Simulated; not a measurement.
# C₆H₁₀: single points with varied inputs

Aim: run C₆H₁₀ under a spread of inputs, and see what each costs and gives.

The runs use an electronic-structure code, Gaussian basis; the settings change from run to run.

### Step 1. The molecule

The geometry comes from an earlier relaxation with PBE0-D4 in a triple-zeta def2 set; it is a stationary point, not always the lowest conformer.

SMILES `C=CCCC=C`, 16 atoms, charge 0, spin multiplicity 1.

Atoms are counted from 1 here; the program's logs count them from 0.

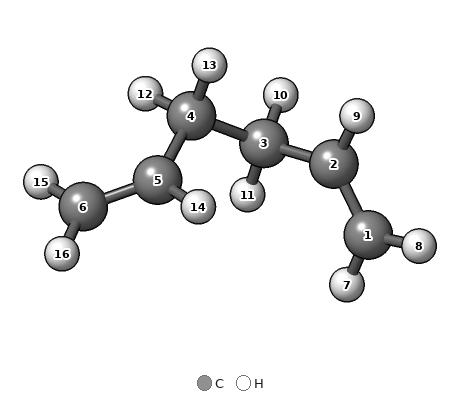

The geometry (carbon grey, hydrogen white); atoms are numbered from 1 in the order of the file.

### Step 2. r2SCAN/cc-pVTZ-DK

This run has D3(BJ) dispersion.

in.yaml

```yaml
crystal:
  periodic: [false, false, false]
  atoms:
    - {symbol: C, position_ang: [0.345699, -0.388551, 2.458185]}
    - {symbol: C, position_ang: [0.941341, 0.203061, 1.432563]}
    - {symbol: C, position_ang: [1.129106, -0.398085, 0.080008]}
    - {symbol: C, position_ang: [0.438426, 0.401935, -1.032914]}
    - {symbol: C, position_ang: [-1.048314, 0.403005, -0.912145]}
    - {symbol: C, position_ang: [-1.882792, -0.040164, -1.841844]}
    - {symbol: H, position_ang: [-0.056334, -1.393671, 2.374108]}
    - {symbol: H, position_ang: [0.240856, 0.105419, 3.417259]}
    - {symbol: H, position_ang: [1.325434, 1.215070, 1.559028]}
    - {symbol: H, position_ang: [2.201232, -0.440163, -0.146097]}
    - {symbol: H, position_ang: [0.758817, -1.427580, 0.075774]}
    - {symbol: H, position_ang: [0.727805, -0.003021, -2.006866]}
    - {symbol: H, position_ang: [0.807488, 1.435234, -0.997269]}
    - {symbol: H, position_ang: [-1.451511, 0.785772, 0.023237]}
    - {symbol: H, position_ang: [-1.520404, -0.436839, -2.785804]}
    - {symbol: H, position_ang: [-2.956858, -0.021401, -1.697221]}
basis:
  gaussian: {orbitals: cc-pVTZ-DK}
hamiltonian: {xc: {name: r2SCAN}, dispersion: d3bj}
```

Started as:

```bash
dft run in.yaml --threads 2 --pin off --events-out ev --progress --plain --max-ram 22528MiB --backend cuda --devices 0, --max-vram 18GiB
```

Standard output:

```text
Warning: the engine holds no damping parameters fitted to this dispersion correction and functional, so the run takes those fitted to r2scan beside the three-body term, which d3bj leaves out (hamiltonian.dispersion, under Limitations)
Functional definition: r2SCAN
  name "r2SCAN"
  cite "Furness, Kaplan, Ning, Perdew & Sun, J. Phys. Chem. Lett. 11, 8208 (2020) doi:10.1021/acs.jpclett.0c02405"
  cite "Furness, Kaplan, Ning, Perdew & Sun, J. Phys. Chem. Lett. 11, 9248 (2020) doi:10.1021/acs.jpclett.0c03077"
  parent r2scan
  parameter k0 = 0.174
  parameter k1 = 0.065
  parameter a1 = 4.9479
  exchange = r2scan_x(k0 = k0, k1 = k1, a1 = a1)
  correlation = r2scan_c
1590 factors; their error is unknown
mean field evaluation 1: about -6369.7219 eV, gradient 7.8e1 eV
mean field evaluation 2: about -6359.9595 eV, gradient 9.8e1 eV
mean field evaluation 4: about -6384.3199 eV, gradient 1.1e1 eV
mean field evaluation 8: about -6384.6351 eV, gradient 4.6e-1 eV
mean field evaluation 16: about -6384.6007 eV, gradient 1.3e-3 eV
mean field -6384.60067779 eV, -234.6297472712 hartree, gradient 3.8e-5 eV, S^2 0.000000; 0 other end points of the search recorded, 0 dependent functions left out
reference -6384.60069108 eV, -234.6297477593 hartree; 23, 23 occupied and 297, 297 virtual orbitals, 1590 factors
Total energy: -6384.70294931 eV, -234.6335056802 hartree
Relativity: scalar
```

Wall time 2.8 s (1 × H100 (card shared with other runs) with 2 threads of AMD EPYC 7R13, shared host); peak host memory 0.88 GiB.

### Step 3. SVWN5/cc-pVDZ

This run has high accuracy.

Edit in.yaml of step 2 so:

```diff
@@ -20,3 +20,5 @@
 basis:
-  gaussian: {orbitals: cc-pVTZ-DK}
-hamiltonian: {xc: {name: r2SCAN}, dispersion: d3bj}
+  gaussian: {orbitals: cc-pVDZ}
+hamiltonian: {xc: {name: SVWN5}}
+accuracy: high
+output: {forces: true}
```

Started as:

```bash
dft run in.yaml --threads 2 --pin off --events-out ev --progress --plain --max-ram 22528MiB --backend cpu
```

Standard output (excerpt; [...] marks lines left out):

```text
Functional definition: SVWN5
  name "SVWN5"
  cite "Dirac, Proc. Camb. Phil. Soc. 26, 376 (1930) doi:10.1017/S0305004100016108"
  cite "Slater, Phys. Rev. 81, 385 (1951) doi:10.1103/PhysRev.81.385"
  cite "Vosko, Wilk & Nusair, Can. J. Phys. 58, 1200 (1980) doi:10.1139/p80-159"
[...]
3309 factors; integrals over basis functions are off by at most 8.3e-9 eV
[...]
mean field -6323.41032934 eV, -232.3810434419 hartree, gradient 6.0e-9 eV, S^2 0.000000; 0 other end points of the search recorded, 0 dependent functions left out
[...]
reference -6323.41033356 eV, -232.3810435969 hartree; 23, 23 occupied and 111, 111 virtual orbitals, 3309 factors
Total energy: -6323.41033356 eV, -232.3810435969 hartree
Atom 0 at     0.345699    -0.388551     2.458185 Å, force    -0.030809    -0.000145     0.036771 eV/Å
[...]
Atom 6 at    -0.056334    -1.393671     2.374108 Å, force    -0.244807    -0.646330    -0.087376 eV/Å
Atom 7 at     0.240856     0.105419     3.417259 Å, force    -0.057517     0.321612     0.599982 eV/Å
Atom 8 at     1.325434     1.215070     1.559028 Å, force     0.244966     0.641306     0.054682 eV/Å
Atom 9 at     2.201232    -0.440163    -0.146097 Å, force     0.604353    -0.018910    -0.133585 eV/Å
Atom 10 at     0.758817    -1.427580     0.075774 Å, force    -0.234381    -0.610544     0.010051 eV/Å
Atom 11 at     0.727805    -0.003021    -2.006866 Å, force     0.157450    -0.226714    -0.583557 eV/Å
Atom 12 at     0.807488     1.435234    -0.997269 Å, force     0.220749     0.597205     0.033847 eV/Å
Atom 13 at    -1.451511     0.785772     0.023237 Å, force    -0.222231     0.236464     0.638511 eV/Å
Atom 14 at    -1.520404    -0.436839    -2.785804 Å, force     0.265852    -0.247752    -0.596173 eV/Å
Atom 15 at    -2.956858    -0.021401    -1.697221 Å, force    -0.675214     0.018795     0.103053 eV/Å
Dipole moment:     0.094109     0.022637    -0.018946 e Å
```

Wall time 6.5 s (2 threads of AMD EPYC 7R13, shared host); peak memory 0.56 GiB.

Largest force 0.849 eV/Å, dipole 0.47 D.

### Step 4. SPW92/def2-TZVPP

Set apart from the defaults: multiplicity 3, coordinates scaled by 1.12.

in.yaml

```yaml
crystal:
  periodic: [false, false, false]
  atoms:
    - {symbol: C, position_ang: [0.387183, -0.435177, 2.753167]}
    - {symbol: C, position_ang: [1.054302, 0.227429, 1.604470]}
    - {symbol: C, position_ang: [1.264598, -0.445855, 0.089609]}
    - {symbol: C, position_ang: [0.491037, 0.450168, -1.156864]}
    - {symbol: C, position_ang: [-1.174111, 0.451365, -1.021603]}
    - {symbol: C, position_ang: [-2.108727, -0.044984, -2.062865]}
    - {symbol: H, position_ang: [-0.063094, -1.560912, 2.659001]}
    - {symbol: H, position_ang: [0.269758, 0.118069, 3.827330]}
    - {symbol: H, position_ang: [1.484486, 1.360879, 1.746111]}
    - {symbol: H, position_ang: [2.465380, -0.492983, -0.163629]}
    - {symbol: H, position_ang: [0.849875, -1.598890, 0.084867]}
    - {symbol: H, position_ang: [0.815141, -0.003384, -2.247690]}
    - {symbol: H, position_ang: [0.904387, 1.607462, -1.116942]}
    - {symbol: H, position_ang: [-1.625693, 0.880065, 0.026025]}
    - {symbol: H, position_ang: [-1.702853, -0.489260, -3.120100]}
    - {symbol: H, position_ang: [-3.311681, -0.023969, -1.900888]}
basis:
  gaussian: {orbitals: def2-TZVPP}
magnetization: {spin_polarized: true, initial_magnetization: 2}
hamiltonian: {xc: {name: SPW92}}
output: {forces: true}
```

Started as:

```bash
dft run in.yaml --threads 2 --pin off --events-out ev --progress --plain --max-ram 22528MiB --backend cuda --devices 0, --max-vram 18GiB
```

Standard output (excerpt; [...] marks lines left out):

```text
Functional definition: SPW92
  name "SPW92"
  cite "Dirac, Proc. Camb. Phil. Soc. 26, 376 (1930) doi:10.1017/S0305004100016108"
  cite "Slater, Phys. Rev. 81, 385 (1951) doi:10.1103/PhysRev.81.385"
  cite "Perdew & Wang, Phys. Rev. B 45, 13244 (1992) doi:10.1103/PhysRevB.45.13244"
[...]
1670 factors; their error is unknown
[...]
mean field -6317.85411930 eV, -232.1768564889 hartree, gradient 7.9e-5 eV, S^2 2.006207; 6 other end points of the search recorded, 0 dependent functions left out
[...]
reference -6317.85417101 eV, -232.1768583894 hartree; 24, 22 occupied and 302, 304 virtual orbitals, 1670 factors
Total energy: -6317.85417101 eV, -232.1768583894 hartree
Atom 0 at     0.387183    -0.435177     2.753167 Å, force    -1.808548    -1.962090     2.849312 eV/Å
Atom 1 at     1.054302     0.227429     1.604470 Å, force     2.028715     1.749269    -4.065637 eV/Å
[...]
Atom 6 at    -0.063094    -1.560912     2.659001 Å, force     1.094932     2.747156     0.203120 eV/Å
Atom 7 at     0.269758     0.118069     3.827330 Å, force     0.298088    -1.335195    -2.655228 eV/Å
Atom 8 at     1.484486     1.360879     1.746111 Å, force    -1.028555    -2.757232    -0.416095 eV/Å
Atom 9 at     2.465380    -0.492983    -0.163629 Å, force    -2.684595     0.241007     0.458196 eV/Å
Atom 10 at     0.849875    -1.598890     0.084867 Å, force     0.850701     2.694677     0.032993 eV/Å
Atom 11 at     0.815141    -0.003384    -2.247690 Å, force    -0.794731     0.924071     2.490227 eV/Å
Atom 12 at     0.904387     1.607462    -1.116942 Å, force    -0.992336    -2.692345     0.046830 eV/Å
Atom 13 at    -1.625693     0.880065     0.026025 Å, force     1.097701    -1.040587    -2.463768 eV/Å
Atom 14 at    -1.702853    -0.489260    -3.120100 Å, force    -0.864799     1.087898     2.579606 eV/Å
Atom 15 at    -3.311681    -0.023969    -1.900888 Å, force     2.939094     0.013084    -0.284201 eV/Å
Dipole moment:     0.075180     0.001817    -0.014830 e Å
```

It took 15 s on 1 × H100 (card shared with other runs) with 2 threads of AMD EPYC 7R13, shared host; peak host memory 0.9 GiB.

Largest force 4.869 eV/Å, dipole 0.37 D, ⟨S²⟩ 2.006.

### Step 5. BLYP/x2c-TZVPPall

Options: D4 dispersion, high accuracy.

in.yaml

```yaml
crystal:
  periodic: [false, false, false]
  atoms:
    - {symbol: C, position_ang: [0.345699, -0.388551, 2.458185]}
    - {symbol: C, position_ang: [0.941341, 0.203061, 1.432563]}
    - {symbol: C, position_ang: [1.129106, -0.398085, 0.080008]}
    - {symbol: C, position_ang: [0.438426, 0.401935, -1.032914]}
    - {symbol: C, position_ang: [-1.048314, 0.403005, -0.912145]}
    - {symbol: C, position_ang: [-1.882792, -0.040164, -1.841844]}
    - {symbol: H, position_ang: [-0.056334, -1.393671, 2.374108]}
    - {symbol: H, position_ang: [0.240856, 0.105419, 3.417259]}
    - {symbol: H, position_ang: [1.325434, 1.215070, 1.559028]}
    - {symbol: H, position_ang: [2.201232, -0.440163, -0.146097]}
    - {symbol: H, position_ang: [0.758817, -1.427580, 0.075774]}
    - {symbol: H, position_ang: [0.727805, -0.003021, -2.006866]}
    - {symbol: H, position_ang: [0.807488, 1.435234, -0.997269]}
    - {symbol: H, position_ang: [-1.451511, 0.785772, 0.023237]}
    - {symbol: H, position_ang: [-1.520404, -0.436839, -2.785804]}
    - {symbol: H, position_ang: [-2.956858, -0.021401, -1.697221]}
basis:
  gaussian: {orbitals: x2c-TZVPPall}
hamiltonian: {xc: {name: BLYP}, dispersion: d4}
accuracy: high
output: {forces: true}
```

Launched as before.

Standard output (excerpt; [...] marks lines left out):

```text
Functional definition: BLYP
  name "BLYP"
  cite "Becke, Phys. Rev. A 38, 3098 (1988) doi:10.1103/PhysRevA.38.3098"
  cite "Lee, Yang & Parr, Phys. Rev. B 37, 785 (1988) doi:10.1103/PhysRevB.37.785"
[...]
5883 factors; integrals over basis functions are off by at most 4.4e-8 eV
[...]
mean field -6385.48429448 eV, -234.6622195854 hartree, gradient 3.1e-8 eV, S^2 0.000000; 0 other end points of the search recorded, 0 dependent functions left out
[...]
reference -6385.48436579 eV, -234.6622222060 hartree; 23, 23 occupied and 303, 303 virtual orbitals, 5883 factors
Total energy: -6386.18988570 eV, -234.6881495843 hartree
Relativity: scalar
Atom 0 at     0.345699    -0.388551     2.458185 Å, force    -0.206071    -0.182393     0.377626 eV/Å
Atom 1 at     0.941341     0.203061     1.432563 Å, force     0.194619     0.251071    -0.110717 eV/Å
[...]
Atom 6 at    -0.056334    -1.393671     2.374108 Å, force    -0.061081    -0.129612     0.016193 eV/Å
Atom 7 at     0.240856     0.105419     3.417259 Å, force    -0.031419     0.041515     0.140695 eV/Å
Atom 8 at     1.325434     1.215070     1.559028 Å, force     0.057315     0.139790     0.002537 eV/Å
Atom 9 at     2.201232    -0.440163    -0.146097 Å, force     0.162498    -0.023301    -0.046112 eV/Å
Atom 10 at     0.758817    -1.427580     0.075774 Å, force    -0.036241    -0.150086    -0.011959 eV/Å
Atom 11 at     0.727805    -0.003021    -2.006866 Å, force     0.054173    -0.042206    -0.144874 eV/Å
Atom 12 at     0.807488     1.435234    -0.997269 Å, force     0.073851     0.149865    -0.005165 eV/Å
Atom 13 at    -1.451511     0.785772     0.023237 Å, force    -0.046369     0.052418     0.115909 eV/Å
Atom 14 at    -1.520404    -0.436839    -2.785804 Å, force     0.021927    -0.057911    -0.133757 eV/Å
Atom 15 at    -2.956858    -0.021401    -1.697221 Å, force    -0.150014    -0.011066    -0.008832 eV/Å
Dipole moment:     0.093703     0.020193    -0.028397 e Å
```

Wall time 8.5 s (1 × H100 (card shared with other runs) with 2 threads of AMD EPYC 7R13, shared host); peak host memory 1.4 GiB.

Largest force 0.471 eV/Å, dipole 0.48 D.

### Step 6. B2GP-PLYP/def2-mTZVPP

Set apart from the defaults: atoms shaken by 0.03 Å.

in.yaml

```yaml
crystal:
  periodic: [false, false, false]
  atoms:
    - {symbol: C, position_ang: [0.377343, -0.405374, 2.502211]}
    - {symbol: C, position_ang: [0.952221, 0.241465, 1.452469]}
    - {symbol: C, position_ang: [1.129864, -0.413287, 0.039652]}
    - {symbol: C, position_ang: [0.492218, 0.394238, -1.006007]}
    - {symbol: C, position_ang: [-0.972225, 0.378288, -0.873405]}
    - {symbol: C, position_ang: [-1.848623, -0.059944, -1.839690]}
    - {symbol: H, position_ang: [-0.035375, -1.376886, 2.391722]}
    - {symbol: H, position_ang: [0.244256, 0.093689, 3.385765]}
    - {symbol: H, position_ang: [1.318734, 1.256755, 1.585450]}
    - {symbol: H, position_ang: [2.180540, -0.487537, -0.121702]}
    - {symbol: H, position_ang: [0.794886, -1.448776, 0.075723]}
    - {symbol: H, position_ang: [0.745648, -0.010168, -1.956552]}
    - {symbol: H, position_ang: [0.835044, 1.423683, -1.044177]}
    - {symbol: H, position_ang: [-1.465426, 0.809670, -0.000927]}
    - {symbol: H, position_ang: [-1.510074, -0.447381, -2.775415]}
    - {symbol: H, position_ang: [-3.010067, -0.034774, -1.738434]}
basis:
  gaussian: {orbitals: def2-mTZVPP}
hamiltonian: {xc: {name: B2GP-PLYP}}
```

Started as:

```bash
dft run in.yaml --threads 2 --pin off --events-out ev --progress --plain --max-ram 22528MiB --backend cpu
```

Standard output (excerpt; [...] marks lines left out):

```text
Functional definition: B2GP-PLYP
  name "B2GP-PLYP"
  cite "Karton, Tarnopolsky, Lamère, Schatz & Martin, J. Phys. Chem. A 112, 12868 (2008) doi:10.1021/jp801805p"
  cite "Becke, Phys. Rev. A 38, 3098 (1988) doi:10.1103/PhysRevA.38.3098"
  cite "Lee, Yang & Parr, Phys. Rev. B 37, 785 (1988) doi:10.1103/PhysRevB.37.785"
[...]
1538 factors; integrals over basis functions are off by at most 1.3e-3 eV
[...]
mean field -6366.78336481 eV, -233.9749730961 hartree, gradient 4.7e-6 eV, S^2 0.000000; 0 other end points of the search recorded, 0 dependent functions left out
6 core orbitals not correlated: weight in the atoms' cores, before any rotation towards them, 1.000 or more for the frozen orbitals, at most 0.000 for the correlated occupied ones
reference -6366.78350288 eV, -233.9749781700 hartree; 17, 17 occupied and 141, 141 virtual orbitals, 1538 factors
second order -27.25578151 eV of doubles, -0.00000000 eV of singles
Total energy: -6376.59558422 eV, -234.3355655084 hartree
```

Run time: 4.4 s. Hardware: 2 threads of AMD EPYC 7R13, shared host; peak memory 0.42 GiB.

### Step 7. B3LYP5/6-31++G**

Options: atoms shaken by 0.15 Å.

in.yaml

```yaml
crystal:
  periodic: [false, false, false]
  atoms:
    - {symbol: C, position_ang: [0.212213, -0.211018, 2.439324]}
    - {symbol: C, position_ang: [0.894828, 0.168657, 1.609486]}
    - {symbol: C, position_ang: [1.143958, -0.385338, -0.030756]}
    - {symbol: C, position_ang: [0.619735, 0.633852, -1.002441]}
    - {symbol: C, position_ang: [-0.967142, 0.241711, -1.023061]}
    - {symbol: C, position_ang: [-2.006207, 0.107731, -1.939828]}
    - {symbol: H, position_ang: [-0.140371, -1.292144, 2.282124]}
    - {symbol: H, position_ang: [0.355846, 0.016093, 3.540823]}
    - {symbol: H, position_ang: [1.231778, 1.152311, 1.362090]}
    - {symbol: H, position_ang: [2.090277, -0.390846, -0.073411]}
    - {symbol: H, position_ang: [0.927461, -1.479242, 0.049677]}
    - {symbol: H, position_ang: [0.567891, 0.291540, -1.949183]}
    - {symbol: H, position_ang: [0.885977, 1.350052, -1.205351]}
    - {symbol: H, position_ang: [-1.374358, 0.852030, -0.108759]}
    - {symbol: H, position_ang: [-1.590560, -0.642816, -2.658148]}
    - {symbol: H, position_ang: [-2.998811, 0.087301, -1.757908]}
basis:
  gaussian: {orbitals: "6-31++G**"}
hamiltonian: {xc: {name: B3LYP5}}
output: {forces: true}
```

The command is unchanged.

Standard output (excerpt; [...] marks lines left out):

```text
Functional definition: B3LYP5
  name "B3LYP5"
  cite "Stephens, Devlin, Chabalowski & Frisch, J. Phys. Chem. 98, 11623 (1994) doi:10.1021/j100096a001"
  cite "Becke, Phys. Rev. A 38, 3098 (1988) doi:10.1103/PhysRevA.38.3098"
  cite "Lee, Yang & Parr, Phys. Rev. B 37, 785 (1988) doi:10.1103/PhysRevB.37.785"
  cite "Vosko, Wilk & Nusair, Can. J. Phys. 58, 1200 (1980) doi:10.1139/p80-159"
[...]
1573 factors; integrals over basis functions are off by at most 1.5e-3 eV
[...]
mean field -6370.27847036 eV, -234.1034158560 hartree, gradient 3.9e-5 eV, S^2 0.000000; 0 other end points of the search recorded, 0 dependent functions left out
[...]
reference -6370.27886864 eV, -234.1034304925 hartree; 23, 23 occupied and 151, 151 virtual orbitals, 1573 factors
Total energy: -6370.27886864 eV, -234.1034304925 hartree
[...]
Atom 6 at    -0.140371    -1.292144     2.282124 Å, force    -0.172621     1.249080     0.619489 eV/Å
Atom 7 at     0.355846     0.016093     3.540823 Å, force    -1.064895     0.539770    -1.206748 eV/Å
Atom 8 at     1.231778     1.152311     1.362090 Å, force     1.043817     1.096796     1.470213 eV/Å
Atom 9 at     2.090277    -0.390846    -0.073411 Å, force     7.844475     0.131208    -0.146252 eV/Å
Atom 10 at     0.927461    -1.479242     0.049677 Å, force    -1.001676     0.828315    -1.192227 eV/Å
Atom 11 at     0.567891     0.291540    -1.949183 Å, force     1.923614    -2.431499    -4.039065 eV/Å
Atom 12 at     0.885977     1.350052    -1.205351 Å, force     8.439622    25.007220    -4.279661 eV/Å
Atom 13 at    -1.374358     0.852030    -0.108759 Å, force     0.317928    -1.423276    -0.880981 eV/Å
Atom 14 at    -1.590560    -0.642816    -2.658148 Å, force    -1.073188     1.006607    -1.029005 eV/Å
Atom 15 at    -2.998811     0.087301    -1.757908 Å, force    -3.165356     0.184600     0.979169 eV/Å
Dipole moment:     0.162963    -0.016000    -0.044407 e Å
```

It took 5 s on 2 threads of AMD EPYC 7R13, shared host; peak memory 0.51 GiB.

Largest force 30.786 eV/Å, dipole 0.81 D.

### Step 8. B3LYP5/def2-mTZVP

Options: charge +1, multiplicity 2.

in.yaml

```yaml
crystal:
  periodic: [false, false, false]
  atoms:
    - {symbol: C, position_ang: [0.345699, -0.388551, 2.458185]}
    - {symbol: C, position_ang: [0.941341, 0.203061, 1.432563]}
    - {symbol: C, position_ang: [1.129106, -0.398085, 0.080008]}
    - {symbol: C, position_ang: [0.438426, 0.401935, -1.032914]}
    - {symbol: C, position_ang: [-1.048314, 0.403005, -0.912145]}
    - {symbol: C, position_ang: [-1.882792, -0.040164, -1.841844]}
    - {symbol: H, position_ang: [-0.056334, -1.393671, 2.374108]}
    - {symbol: H, position_ang: [0.240856, 0.105419, 3.417259]}
    - {symbol: H, position_ang: [1.325434, 1.215070, 1.559028]}
    - {symbol: H, position_ang: [2.201232, -0.440163, -0.146097]}
    - {symbol: H, position_ang: [0.758817, -1.427580, 0.075774]}
    - {symbol: H, position_ang: [0.727805, -0.003021, -2.006866]}
    - {symbol: H, position_ang: [0.807488, 1.435234, -0.997269]}
    - {symbol: H, position_ang: [-1.451511, 0.785772, 0.023237]}
    - {symbol: H, position_ang: [-1.520404, -0.436839, -2.785804]}
    - {symbol: H, position_ang: [-2.956858, -0.021401, -1.697221]}
basis:
  gaussian: {orbitals: def2-mTZVP}
total_charge: 1
magnetization: {spin_polarized: true, initial_magnetization: 1}
hamiltonian: {xc: {name: B3LYP5}}
```

Launched as before.

Standard output (excerpt; [...] marks lines left out):

```text
Functional definition: B3LYP5
  name "B3LYP5"
  cite "Stephens, Devlin, Chabalowski & Frisch, J. Phys. Chem. 98, 11623 (1994) doi:10.1021/j100096a001"
  cite "Becke, Phys. Rev. A 38, 3098 (1988) doi:10.1103/PhysRevA.38.3098"
  cite "Lee, Yang & Parr, Phys. Rev. B 37, 785 (1988) doi:10.1103/PhysRevB.37.785"
  cite "Vosko, Wilk & Nusair, Can. J. Phys. 58, 1200 (1980) doi:10.1139/p80-159"
[...]
1544 factors; their error is unknown
[...]
mean field -6372.53047950 eV, -234.1861756653 hartree, gradient 3.9e-5 eV, S^2 0.755196; 1 other end points of the search recorded, 0 dependent functions left out
reference -6372.53076325 eV, -234.1861860930 hartree; 23, 22 occupied and 121, 122 virtual orbitals, 1544 factors
Total energy: -6372.53076325 eV, -234.1861860930 hartree
```

Run time: 8.1 s. Hardware: 2 threads of AMD EPYC 7R13, shared host; peak memory 0.52 GiB.

⟨S²⟩ 0.755.

(Continued in part 2 of 2.)
